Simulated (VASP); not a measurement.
**V4GeS8: magnetic orders**

Is V4GeS8 a ferromagnet or an antiferromagnet at this level? The start is a computed cell from the Materials Project.

Calculated with VASP 6.6.1; PBE, DFT+U (V d 3.2 eV), spin-polarised, from parallel moments; plane waves and PAW (V_sv, Ge_d, S), in the first sound run; inputs show where later runs differ.

## (1) Starting point

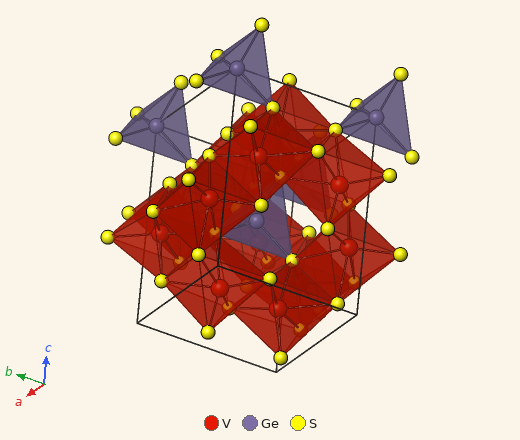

Start, viewed from a free direction; vanadium red, germanium purple, sulfur yellow. This picture shows the conventional cell, with its axes. Some periodic images of atoms are drawn too.

Structure file:

```xyz
13
Lattice="-3.4061 3.4728 4.8172 3.4061 -3.4728 4.8172 3.4061 3.4728 -4.8172" Properties=species:S:1:pos:R:3 pbc="T T T"
V     3.4061    2.0217    0.9975
V     0.0000    1.4511    5.8147
V     2.0816    3.4728   -1.0113
V     1.3244    0.0000    3.8059
Ge    0.0000    0.0000    9.5799
S     1.6783    3.4728    1.2399
S     1.7278    0.0000    6.0571
S     4.9623    0.0000    1.2947
S     1.8498    0.0000    1.2947
S     3.4061    1.6594   -1.2617
S     0.0000    1.8134    3.5554
S     3.4061    1.5623    3.4982
S     3.4061   -1.5623    3.4982
```

## (2) Magnetic order, start order ferro

Each run starts from other signs of the moments at the same geometry and cutoff; gentle mixing helps it keep them. Any wave vector in a name is a fraction of the reciprocal vectors of the first cell as typed.

Input file INCAR:

```
SYSTEM = V4GeS8
PREC = Normal
ENCUT = 380
EDIFF = 1E-06
NELM = 150
ISMEAR = -1
SIGMA = 0.1
LREAL = .FALSE.
ALGO = Normal
GGA = PE
NBANDS = 73
ISPIN = 2
MAGMOM = 2 2 2 2 0 0 0 0 0 0 0 0 0
LDAU = .TRUE.
LDAUTYPE = 2
LDAUL = 2 -1 -1
LDAUU = 3.2 0 0
LDAUJ = 0 0 0
LDAUPRINT = 1
LASPH = .TRUE.
LMAXMIX = 4
LORBIT = 11
LWAVE = .FALSE.
LCHARG = .TRUE.
KPAR = 4
AMIX = 0.2
BMIX = 1E-04
AMIX_MAG = 0.8
BMIX_MAG = 1E-04
```

Input file POSCAR:

```
V4GeS8
1.0
   -3.4060540000      3.4727610000      4.8171830000
    3.4060540000     -3.4727610000      4.8171830000
    3.4060540000      3.4727610000     -4.8171830000
V Ge S
4 1 8
Direct
    0.3946100000      0.6035370000      0.7910730000
    0.8124640000      0.6035370000      0.2089270000
    0.3950290000      0.2006040000      0.8055750000
    0.3950290000      0.5894540000      0.1944250000
    0.9943470000      0.9943470000      0.0000000000
    0.6286950000      0.3750640000      0.7463690000
    0.6286950000      0.8823260000      0.2536310000
    0.1343830000      0.8628350000      0.7284520000
    0.1343830000      0.4059310000      0.2715480000
    0.1079480000      0.3690370000      0.7389110000
    0.6301260000      0.3690370000      0.2610890000
    0.5880270000      0.8630960000      0.7249310000
    0.1381650000      0.8630960000      0.2750690000
```

Input file KPOINTS:

```
Automatic mesh
0
Gamma
6 6 6
0 0 0
```

PAW data sets: V_sv, Ge_d and S (PBE family, release 64).

On the command line:

```console
> mpirun -np 4 vasp_std
```

Log:

```text
[banner, memory and clock lines left out]
running    4 mpi-ranks, on    1 nodes
 distrk:  each k-point on    1 cores,    4 groups
 distr:  one band on    1 cores,    1 groups

 POSCAR found type information on POSCAR V GeS
 POSCAR found :  3 types and      13 ions
 LDA part: xc-table for (Slater+PW92), standard interpolation
 POSCAR, INCAR and KPOINTS ok, starting setup
 FFT: planning ... GRIDC
 FFT: planning ... GRID_SOFT
 FFT: planning ... GRID
 WAVECAR not read
 entering main loop
       N       E                     dE             d eps       ncg     rms          rms(c)
DAV:   1     0.129468679967E+04    0.12947E+04   -0.49849E+04 18824   0.177E+03
DAV:   2     0.944404794110E+02   -0.12002E+04   -0.11414E+04 14121   0.576E+02
DAV:   3    -0.708459714542E+02   -0.16529E+03   -0.15835E+03 16813   0.156E+02
DAV:   4    -0.819063003885E+02   -0.11060E+02   -0.10840E+02 16415   0.445E+01
DAV:   5    -0.823096052772E+02   -0.40330E+00   -0.40116E+00 17159   0.860E+00    0.474E+01
DAV:   6    -0.735314322795E+02    0.87782E+01   -0.46060E+01 17208   0.307E+01    0.231E+01
DAV:   7    -0.722982934985E+02    0.12331E+01   -0.58637E+00 16624   0.131E+01    0.190E+01
DAV:   8    -0.723391783391E+02   -0.40885E-01   -0.63179E+00 16171   0.119E+01    0.111E+01
DAV:   9    -0.722088177725E+02    0.13036E+00   -0.22847E+00 16949   0.756E+00    0.806E+00
DAV:  10    -0.721498078060E+02    0.59010E-01   -0.36913E-01 17093   0.366E+00    0.541E+00
DAV:  11    -0.721813284696E+02   -0.31521E-01   -0.27993E-01 17503   0.241E+00    0.146E+00
DAV:  12    -0.721864904620E+02   -0.51620E-02   -0.72190E-02 15600   0.129E+00    0.113E+00
DAV:  13    -0.722039640281E+02   -0.17474E-01   -0.40592E-02 16079   0.674E-01    0.753E-01
DAV:  14    -0.722119580934E+02   -0.79941E-02   -0.93795E-03 16612   0.335E-01    0.755E-01
DAV:  15    -0.722144351838E+02   -0.24771E-02   -0.13426E-03 16209   0.127E-01    0.755E-01
DAV:  16    -0.722184392248E+02   -0.40040E-02   -0.15760E-03 16672   0.123E-01    0.766E-01
DAV:  17    -0.722012999542E+02    0.17139E-01   -0.20802E-02 15915   0.478E-01    0.706E-01
DAV:  18    -0.721899299721E+02    0.11370E-01   -0.40115E-02 16351   0.619E-01    0.614E-01
DAV:  19    -0.721956680818E+02   -0.57381E-02   -0.20024E-02 16234   0.487E-01    0.495E-01
DAV:  20    -0.722068288928E+02   -0.11161E-01   -0.43919E-02 16532   0.775E-01    0.347E-01
DAV:  21    -0.722053631542E+02    0.14657E-02   -0.24318E-02 16883   0.560E-01    0.286E-01
DAV:  22    -0.722078136842E+02   -0.24505E-02   -0.43710E-03 16455   0.285E-01    0.239E-01
DAV:  23    -0.722086966299E+02   -0.88295E-03   -0.61173E-03 16249   0.266E-01    0.225E-01
DAV:  24    -0.722087737708E+02   -0.77141E-04   -0.38628E-03 16354   0.233E-01    0.127E-01
DAV:  25    -0.722087208199E+02    0.52951E-04   -0.36974E-03 16499   0.172E-01    0.601E-02
DAV:  26    -0.722090288782E+02   -0.30806E-03   -0.39671E-04 15249   0.990E-02    0.682E-02
DAV:  27    -0.722090638680E+02   -0.34990E-04   -0.39079E-04 17180   0.604E-02    0.452E-02
DAV:  28    -0.722090974276E+02   -0.33560E-04   -0.11963E-04 16441   0.325E-02    0.306E-02
DAV:  29    -0.722091086925E+02   -0.11265E-04   -0.49837E-05 16031   0.221E-02    0.162E-02
DAV:  30    -0.722091122758E+02   -0.35833E-05   -0.13975E-05 14409   0.132E-02    0.116E-02
DAV:  31    -0.722091128022E+02   -0.52646E-06   -0.14509E-05 13356   0.122E-02    0.516E-03
DAV:  32    -0.722091134901E+02   -0.68791E-06   -0.17224E-06  9774   0.596E-03
   1 F= -.72209113E+02 E0= -.72135969E+02  d E =-.146289E+00  mag=     5.1690
```

It took 7.5 min on 4 MPI ranks of AMD EPYC 7R43, shared host; peak memory 2.8 GiB; 30 min of CPU time.

Lines that name or quote the potential files are left out of all logs, and their timing lines are given in words.

From OUTCAR (step 2):

```text
ion  position               nearest neighbor table
   1  0.395  0.604  0.791-   6 2.27   7 2.27  10 2.29  12 2.54   8 2.57   9 2.57   3 2.81   4 2.81
                             2 2.90
   2  0.812  0.604  0.209-   7 2.27   6 2.27  11 2.29  13 2.54   8 2.57   9 2.57   4 2.81   3 2.81
                             1 2.90
   3  0.395  0.201  0.806-  10 2.26  11 2.26   6 2.29   8 2.57  12 2.62  13 2.62   4 2.65   2 2.81
                             1 2.81
   4  0.395  0.589  0.194-  11 2.26  10 2.26   7 2.29   9 2.57  12 2.62  13 2.62   3 2.65   2 2.81
                             1 2.81
   5  0.994  0.994  0.000-   8 2.29   9 2.29  12 2.29  13 2.29
   6  0.629  0.375  0.746-   1 2.27   2 2.27   3 2.29
   7  0.629  0.882  0.254-   2 2.27   1 2.27   4 2.29
   8  0.134  0.863  0.728-   5 2.29   3 2.57   1 2.57   2 2.57
   9  0.134  0.406  0.272-   5 2.29   4 2.57   1 2.57   2 2.57
  10  0.108  0.369  0.739-   3 2.26   4 2.26   1 2.29
  11  0.630  0.369  0.261-   4 2.26   3 2.26   2 2.29
  12  0.588  0.863  0.725-   5 2.29   1 2.54   3 2.62   4 2.62
  13  0.138  0.863  0.275-   5 2.29   2 2.54   4 2.62   3 2.62

  LATTYP: Found a body centered orthorhombic cell.
 ALAT       =     6.8121080000
 B/A-ratio  =     1.0195848334
 C/A-ratio  =     1.4143002430

 Subroutine GETGRP returns: Found  4 space group operations
 (whereof  4 operations were pure point group operations)

The static configuration has the point symmetry C_2v.

 Found     46 irreducible k-points:

   k-points           NKPTS =     46   k-points in BZ     NKDIM =     46   number of bands    NBANDS=     73

   dimension x,y,z NGX =    36 NGY =   36 NGZ =   36
   dimension x,y,z NGXF=    72 NGYF=   72 NGZF=   72

   ENCUT  =  380.0 eV  27.93 Ry    5.28 a.u.  10.88 10.88 10.88*2*pi/ulx,y,z

   NELECT =     114.0000    total number of electrons

 k-points in reciprocal lattice and weights: Automatic mesh
   0.00000000  0.00000000  0.00000000       0.005
   0.16666667  0.00000000  0.00000000       0.019
   0.33333333 -0.00000000  0.00000000       0.019
   0.50000000  0.00000000 -0.00000000       0.009
  -0.00000000  0.16666667  0.00000000       0.019
   0.16666667  0.16666667  0.00000000       0.037
   0.33333333  0.16666667 -0.00000000       0.037
   0.50000000  0.16666667  0.00000000       0.037
  -0.33333333  0.16666667 -0.00000000       0.037
[...]
-0.33333333 -0.33333333  0.33333333       0.009
   0.50000000  0.50000000  0.50000000       0.005

atom =   1  type =  1  l = 2

 onsite density matrix

spin component  1

  0.2741  0.0000  0.0000  0.0521  0.0000
  0.0000  0.6371  0.0206  0.0000  0.0269
  0.0000  0.0206  0.2877 -0.0000 -0.0224
  0.0521  0.0000 -0.0000  0.5712 -0.0000
  0.0000  0.0269 -0.0224 -0.0000  0.6675

spin component  2

  0.2054  0.0000  0.0000  0.0047 -0.0000
  0.0000  0.0971  0.0005  0.0000  0.0135
  0.0000  0.0005  0.2034 -0.0000 -0.0065
  0.0047  0.0000 -0.0000  0.0581  0.0000
 -0.0000  0.0135 -0.0065  0.0000  0.0698

 occupancies and eigenvectors

  o =  0.0579  v =  0.0000  0.0000  0.0000  0.0000  0.0000 -0.0318  0.0000 -0.0000  0.9995 -0.0000      0.0000  0.0000  0.0000  0.0000  0.0000  0.0000  0.0000  0.0000  0.0000  0.0000
  o =  0.0639  v =  0.0000  0.0000  0.0000  0.0000  0.0000  0.0000  0.3778 -0.0442 -0.0000 -0.9248      0.0000  0.0000  0.0000  0.0000  0.0000  0.0000  0.0000  0.0000  0.0000  0.0000
  o =  0.1027  v =  0.0000  0.0000  0.0000  0.0000  0.0000 -0.0000 -0.9259 -0.0193  0.0000 -0.3773      0.0000  0.0000  0.0000  0.0000  0.0000  0.0000  0.0000  0.0000  0.0000  0.0000
  o =  0.2038  v =  0.0000  0.0000  0.0000  0.0000  0.0000  0.0000  0.0012 -0.9988  0.0000  0.0482      0.0000  0.0000  0.0000  0.0000  0.0000  0.0000  0.0000  0.0000  0.0000  0.0000
  o =  0.2055  v =  0.0000  0.0000  0.0000  0.0000  0.0000 -0.9995 -0.0000 -0.0000 -0.0318  0.0000      0.0000  0.0000  0.0000  0.0000  0.0000  0.0000  0.0000  0.0000  0.0000  0.0000
  o =  0.2653  v = -0.9858  0.0000  0.0000  0.1678  0.0000  0.0000  0.0000  0.0000  0.0000  0.0000      0.0000  0.0000  0.0000  0.0000  0.0000  0.0000  0.0000  0.0000  0.0000  0.0000
  o =  0.2850  v =  0.0000 -0.0631  0.9960 -0.0000  0.0627  0.0000  0.0000  0.0000  0.0000  0.0000      0.0000  0.0000  0.0000  0.0000  0.0000  0.0000  0.0000  0.0000  0.0000  0.0000
  o =  0.5800  v = -0.1678  0.0000 -0.0000 -0.9858 -0.0000  0.0000  0.0000  0.0000  0.0000  0.0000      0.0000  0.0000  0.0000  0.0000  0.0000  0.0000  0.0000  0.0000  0.0000  0.0000
  o =  0.6239  v =  0.0000 -0.8670 -0.0858  0.0000  0.4909  0.0000  0.0000  0.0000  0.0000  0.0000      0.0000  0.0000  0.0000  0.0000  0.0000  0.0000  0.0000  0.0000  0.0000  0.0000
  o =  0.6834  v =  0.0000  0.4944 -0.0234  0.0000  0.8689  0.0000  0.0000  0.0000  0.0000  0.0000      0.0000  0.0000  0.0000  0.0000  0.0000  0.0000  0.0000  0.0000  0.0000  0.0000

atom =   2  type =  1  l = 2

 onsite density matrix

spin component  1

  0.2741  0.0000  0.0000 -0.0521  0.0000
  0.0000  0.6371 -0.0206  0.0000 -0.0269
  0.0000 -0.0206  0.2877 -0.0000 -0.0224
 -0.0521  0.0000 -0.0000  0.5712 -0.0000
  0.0000 -0.0269 -0.0224 -0.0000  0.6675

spin component  2

  0.2054 -0.0000  0.0000 -0.0047 -0.0000
 -0.0000  0.0971 -0.0005  0.0000 -0.0135
  0.0000 -0.0005  0.2034 -0.0000 -0.0065
 -0.0047  0.0000 -0.0000  0.0581  0.0000
 -0.0000 -0.0135 -0.0065  0.0000  0.0698

 occupancies and eigenvectors

  o =  0.0579  v =  0.0000  0.0000  0.0000  0.0000  0.0000  0.0318  0.0000  0.0000  0.9995  0.0000      0.0000  0.0000  0.0000  0.0000  0.0000  0.0000  0.0000  0.0000  0.0000  0.0000
  o =  0.0639  v =  0.0000  0.0000  0.0000  0.0000  0.0000 -0.0000  0.3778  0.0442 -0.0000  0.9248      0.0000  0.0000  0.0000  0.0000  0.0000  0.0000  0.0000  0.0000  0.0000  0.0000
  o =  0.1027  v =  0.0000  0.0000  0.0000  0.0000  0.0000 -0.0000  0.9259 -0.0193 -0.0000 -0.3773      0.0000  0.0000  0.0000  0.0000  0.0000  0.0000  0.0000  0.0000  0.0000  0.0000
  o =  0.2038  v =  0.0000  0.0000  0.0000  0.0000  0.0000  0.0000 -0.0012 -0.9988 -0.0000  0.0482      0.0000  0.0000  0.0000  0.0000  0.0000  0.0000  0.0000  0.0000  0.0000  0.0000
  o =  0.2055  v =  0.0000  0.0000  0.0000  0.0000  0.0000 -0.9995 -0.0000 -0.0000  0.0318  0.0000      0.0000  0.0000  0.0000  0.0000  0.0000  0.0000  0.0000  0.0000  0.0000  0.0000
  o =  0.2653  v =  0.9858  0.0000  0.0000  0.1678  0.0000  0.0000  0.0000  0.0000  0.0000  0.0000      0.0000  0.0000  0.0000  0.0000  0.0000  0.0000  0.0000  0.0000  0.0000  0.0000
  o =  0.2850  v = -0.0000  0.0631  0.9960  0.0000  0.0627  0.0000  0.0000  0.0000  0.0000  0.0000      0.0000  0.0000  0.0000  0.0000  0.0000  0.0000  0.0000  0.0000  0.0000  0.0000
[...]
o =  0.2260  v = -0.9070  0.4211 -0.0000  0.0000 -0.0000  0.0000  0.0000  0.0000  0.0000  0.0000      0.0000  0.0000  0.0000  0.0000  0.0000  0.0000  0.0000  0.0000  0.0000  0.0000
  o =  0.2379  v =  0.0000  0.0000  0.0000  0.0000  0.0000  0.0000  0.0000  0.9946  0.0871 -0.0560      0.0000  0.0000  0.0000  0.0000  0.0000  0.0000  0.0000  0.0000  0.0000  0.0000
  o =  0.2611  v =  0.0000  0.0000  0.9514 -0.2157 -0.2200  0.0000  0.0000  0.0000  0.0000  0.0000      0.0000  0.0000  0.0000  0.0000  0.0000  0.0000  0.0000  0.0000  0.0000  0.0000
  o =  0.4119  v =  0.0000  0.0000  0.0000  0.0000  0.0000  0.0000  0.0000 -0.0726  0.2009 -0.9769      0.0000  0.0000  0.0000  0.0000  0.0000  0.0000  0.0000  0.0000  0.0000  0.0000
  o =  0.4187  v = -0.4211 -0.9070  0.0000 -0.0000  0.0000  0.0000  0.0000  0.0000  0.0000  0.0000      0.0000  0.0000  0.0000  0.0000  0.0000  0.0000  0.0000  0.0000  0.0000  0.0000
  o =  0.4677  v =  0.0000 -0.0000  0.3073  0.6125  0.7283  0.0000  0.0000  0.0000  0.0000  0.0000      0.0000  0.0000  0.0000  0.0000  0.0000  0.0000  0.0000  0.0000  0.0000  0.0000
  o =  0.6049  v =  0.0000  0.0000 -0.0223 -0.7605  0.6490  0.0000  0.0000  0.0000  0.0000  0.0000      0.0000  0.0000  0.0000  0.0000  0.0000  0.0000  0.0000  0.0000  0.0000  0.0000

 average (electrostatic) potential at core
       1 -74.1045       2 -74.1045       3 -74.5207       4 -74.5207       5 -73.5671
       6 -84.9460       7 -84.9460       8 -85.3142       9 -85.3142      10 -84.9434
      11 -84.9434      12 -85.2936      13 -85.2936

 E-fermi :   7.0008

 spin component 1
 k-point     1 :       0.0000    0.0000    0.0000
  band No.  band energies     occupation
    ...
     56       5.2758      1.00000
     57       5.6185      1.00000
     58       5.7975      0.99999
     59       5.8062      0.99999
     60       6.6252      0.97716
     61       7.0440      0.39372
     62       7.5691      0.00339
     63       7.5905      0.00274
     64       7.7278      0.00070
     65       7.7783      0.00042
    ...

 k-point     2 :       0.1667    0.0000    0.0000
  band No.  band energies     occupation
    ...
     56       5.2708      1.00000
     57       5.6508      1.00000
     58       5.8582      0.99999
     59       5.8599      0.99999
     60       6.7834      0.89789
     61       7.1317      0.21263
     62       7.5169      0.00570
     63       7.6268      0.00191
     64       7.7778      0.00042
     65       7.8358      0.00024
    ...

 k-point     3 :       0.3333   -0.0000    0.0000
  band No.  band energies     occupation
    ...
     56       5.3454      1.00000
     57       5.6534      1.00000
     58       5.9092      0.99998
     59       5.9101      0.99998
     60       6.8396      0.83372
     61       7.2943      0.05045
     62       7.4962      0.00701
     63       7.6848      0.00107
     64       7.8507      0.00020
     65       8.1783      0.00001
    ...

 k-point     4 :       0.5000    0.0000   -0.0000
  band No.  band energies     occupation
    ...
     56       5.3669      1.00000
     57       5.6322      1.00000
     58       5.9196      0.99998
     59       5.9225      0.99998
     60       6.8494      0.81972
     61       7.3316      0.03531
     62       7.5127      0.00595
     63       7.7187      0.00076
     64       7.8509      0.00020
     65       8.2251      0.00000
    ...

 k-point     5 :      -0.0000    0.1667    0.0000
  band No.  band energies     occupation
    ...
     56       5.2529      1.00000
     57       5.6669      1.00000
     58       5.8058      0.99999
     59       5.8880      0.99999
     60       6.8171      0.86258
     61       7.0408      0.40144
     62       7.5511      0.00406
     63       7.5877      0.00282
     64       7.7881      0.00038
     65       7.8202      0.00028
    ...

 k-point     6 :       0.1667    0.1667    0.0000
  band No.  band energies     occupation
    ...
     56       5.3290      1.00000
     57       5.6730      1.00000
     58       5.8492      0.99999
     59       5.9329      0.99998
     60       6.9547      0.61339
     61       7.1255      0.22323
     62       7.5405      0.00451
     63       7.6208      0.00203
     64       7.8596      0.00019
     65       7.9879      0.00005
    ...

  Total        9.7524370      8.8700370      7.3635059      0.0000000      0.0000000      0.0000000
  in kB       68.5557952     62.3528706     51.7625497      0.0000000      0.0000000      0.0000000
  external PRESSURE =      60.8904052 kB  Pullay stress =       0.0000000 kB

  energy-cutoff  :      380.00
  volume of cell :      227.92
      direct lattice vectors                 reciprocal lattice vectors
    -3.406054000  3.472761000  4.817183000     0.000000000  0.143977659  0.103795102
     3.406054000 -3.472761000  4.817183000     0.146797438  0.000000000  0.103795102
     3.406054000  3.472761000 -4.817183000     0.146797438  0.143977659  0.000000000

 POSITION                                       TOTAL-FORCE (eV/Angst)
 -----------------------------------------------------------------------------------
      3.40605      2.02165      0.99751         0.000000     -1.948299      0.962087
      0.00000      1.45111      5.81470        -0.000000      1.948299      0.962087
      2.08161      3.47276     -1.01133        -1.559958     -0.000000     -0.647550
      1.32444     -0.00000      3.80585         1.559958     -0.000000     -0.647550
      0.00000      0.00000      9.57990         0.000000     -0.000000      0.041414
      1.67829      3.47276      1.23989        -1.192823     -0.000000      0.132838
      1.72776      0.00000      6.05708         1.192823     -0.000000      0.132838
      4.96229      0.00000      1.29470         0.180054     -0.000000      0.005537
      1.84981      0.00000      1.29470        -0.180054     -0.000000      0.005537
      3.40605      1.65936     -1.26175        -0.000000     -0.477840     -0.579927
     -0.00000      1.81340      3.55544         0.000000      0.477840     -0.579927
      3.40605      1.56226      3.49820         0.000000     -0.069509      0.106308
      3.40605     -1.56226      3.49820         0.000000      0.069509      0.106308
 -----------------------------------------------------------------------------------
    total drift:                               -0.000015      0.000009      0.001563

  FREE ENERGIE OF THE ION-ELECTRON SYSTEM (eV)
  ---------------------------------------------------
  free  energy   TOTEN  =       -72.2091134901 eV

  energy  without entropy=      -72.0628243357  energy(sigma->0) =      -72.13596891

 total charge
# of ion       s       p       d       tot
------------------------------------------
    1        2.248   6.234   3.042  11.524
    2        2.248   6.234   3.042  11.524
    3        2.255   6.237   3.030  11.522
    4        2.255   6.237   3.030  11.522
    5        1.120   1.101  10.110  12.331
    6        1.361   2.414   0.000   3.774
    7        1.361   2.414   0.000   3.774
    8        1.341   2.384   0.000   3.725
    9        1.341   2.384   0.000   3.725
   10        1.362   2.401   0.000   3.763
   11        1.362   2.401   0.000   3.763
   12        1.342   2.370   0.000   3.712
   13        1.342   2.370   0.000   3.712
--------------------------------------------------
tot         20.938  45.181  22.255  88.374

 magnetization (x)
# of ion       s       p       d       tot
------------------------------------------
    1        0.019   0.018   1.795   1.832
    2        0.019   0.018   1.795   1.832
    3        0.008   0.008   0.892   0.908
    4        0.008   0.008   0.892   0.908
    5        0.003   0.022  -0.002   0.023
    6       -0.005  -0.123   0.000  -0.128
    7       -0.005  -0.123   0.000  -0.128
    8       -0.002  -0.054   0.000  -0.057
    9       -0.002  -0.054   0.000  -0.057
   10       -0.004  -0.113   0.000  -0.117
   11       -0.004  -0.113   0.000  -0.117
   12       -0.003  -0.049   0.000  -0.051
   13       -0.003  -0.049   0.000  -0.051
--------------------------------------------------
tot          0.028  -0.604   5.372   4.796

[... 6 further parts left out ...]
```

The magnetic state follows from one typed start and may not be the lowest.

This step gave:

```yaml
electronic_cycles: 32
electrons: 114
free_energy_toten: -72.2091 eV
energy_at_zero_smearing: -72.1360 eV
fermi_energy: 7.001 eV
moment_of_the_cell_from_the_last_line_of_the_log: 5.17 μB
metallic: yes
```

[end of part 1 of 3]

[Lines on the potential files, build, host, timing and source positions are cut from VASP's logs without a mark.]

[Logs are printed without paths, hosts, clocks, repeated set-up lines and the standing remarks that a program may print on its own settings, such as how far it seeks lower states.]

[Hosts, paths, dates, database ids (printed as entryN), source tags and the programs' standing remarks are cut or masked in the printed files.]

[Runs that stopped without an error message from VASP are left out.]

[In band tables of VASP the shares of atoms and orbitals are scaled to a sum of 1 inside the atoms' spheres.]
